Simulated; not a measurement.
# Relaxation around B on the N site in Si₃N₄

B on the N site in Si₃N₄, a crystal with space group P6₃/m: charge state +1, in a supercell of 126 atoms whose total spin moment was set to 1 μB. The atoms were relaxed with PBEsol.

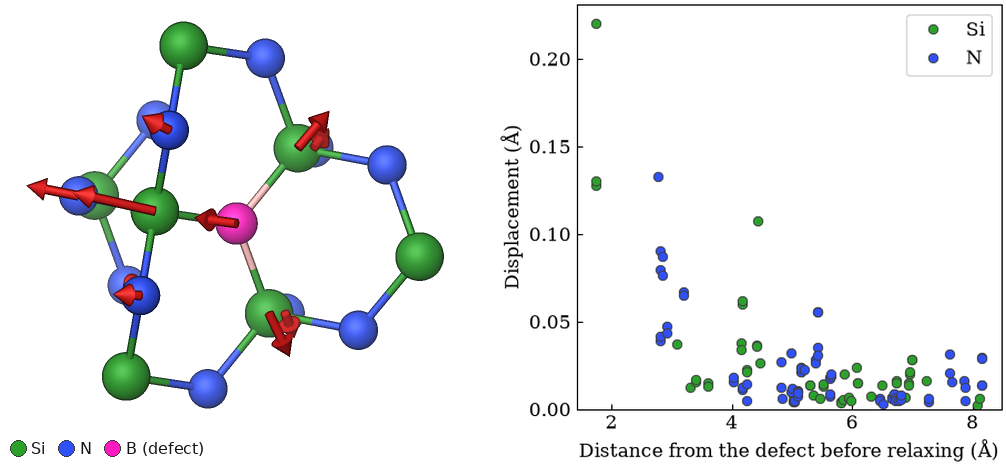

Left: the surroundings of the defect before relaxing, with arrows 7 times as long as the displacements. Right: how far each other atom moves.

The nearest neighbours of the B atom are three Si. Their distance from it grows from 1.74 to 1.90 Å on average. B itself leaves the site's centre by 0.13 Å. The largest displacement of another atom is 0.22 Å; beyond 4.4 Å, half the shortest distance between a defect and its periodic image, no atom moves by more than 0.11 Å.

Run time: 11 min on 4 threads of Arm Neoverse V1, shared host (relaxation of atoms, PBEsol, spin-polarised, Si54BN71, 126 atoms, charge +1, k-mesh 1×1×1, cutoff 420 eV).
